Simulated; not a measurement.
The system is K2MnF4, space group I4/mmm.

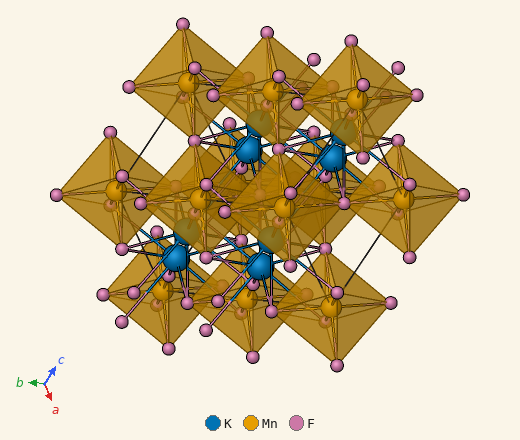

The structure (potassium blue, manganese orange, fluorine pink). Some periodic images of atoms are drawn too.

```xyz
14
Lattice="-2.0773 2.0773 6.6026 4.1545 -4.1545 13.2052 2.0773 2.0773 -6.6026" Properties=species:S:1:pos:R:3 pbc="T T T"
K     0.0000    0.0000    4.6826
K     2.0773   -2.0773   11.2852
K     0.0000    0.0000    8.5227
K     2.0773   -2.0773   15.1253
Mn    0.0000    0.0000    0.0000
Mn    2.0773   -2.0773    6.6026
F     0.0000    0.0000    2.1097
F     2.0773   -2.0773    8.7123
F     0.0000    0.0000   11.0955
F     2.0773   -2.0773   17.6981
F     0.0000    2.0773    0.0000
F     2.0773    0.0000    6.6026
F     2.0773    0.0000    0.0000
F     4.1545   -2.0773    6.6026
```

Method: PBEsol with U = 4 eV on Mn d; plane-wave spin-polarised DFT, collinear, default PAW files, self-consistent single point. Run with cutoff 420 eV, 10×5×10 k-mesh, Fermi-Dirac occupations, smearing width 0.02 eV, search for lower states off, initial order antiferro q=(0,1/2,0) +-, supercell matrix ([1, 0, 0], [0, 2, 0], [0, 0, 1]), start orbitals matrices of the lowest run so far, PAW set soft 2, starting moments on Mn, summing to 0 μB. Functional: PBEsol with U = 4 eV on Mn d. The cell is a computed entry of a database, at its computed volume; whether it is the phase that this substance takes at low temperature was not checked, so the results belong to this structure alone. The program's own search for lower states was off in the run that this rests on.

What does the calculation give for the site moment?

Opposed moments of equal size cancel, so the cell has no net moment. Symmetry leaves 5 kinds of site among the 14 atoms, and equivalent atoms carry values of equal size. Of the site moment by atom, the largest in size is 4.17 μB, on Mn5.

Site moment by atom:

| atom | site moment (μB) |
| --- | --- |
| K1 | 0.00 |
| K2 | 0.00 |
| K3 | 0.00 |
| K4 | 0.00 |
| Mn5 | 4.17 |
| Mn6 | -4.17 |
| F7 | 0.03 |
| F8 | -0.03 |
| F9 | -0.03 |
| F10 | 0.03 |
| F11 | 0.05 |
| F12 | -0.05 |
| F13 | 0.00 |
| F14 | 0.00 |

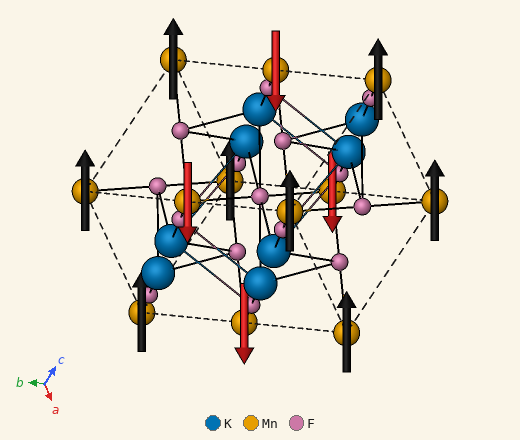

Site moment as arrows, the longest 4.17 μB. Up and down stand for the sign. Arrows give size and sign along the axis of quantisation, drawn up and down the page. The two directions have two colours.

Run time: 31 s on 8 threads of Arm Neoverse V2, shared host (SCF, PBEsol+U, spin-polarised, K2MnF4, 14 atoms, k-mesh 10×5×10, cutoff 420 eV).

[Logs and program files are shortened in this print: banners, set-up blocks, solver, clock and traceback lines can be left out without a mark of their own.]

[Logs are printed without paths, hosts, clocks, repeated set-up lines and the standing remarks that a program may print on its own settings, such as how far it seeks lower states.]

[Hosts, paths, dates, database ids (printed as entryN), source tags and the programs' standing remarks are cut or masked in the printed files.]

[Where a cell is said to come from a database of computed structures, the database is the Materials Project.]
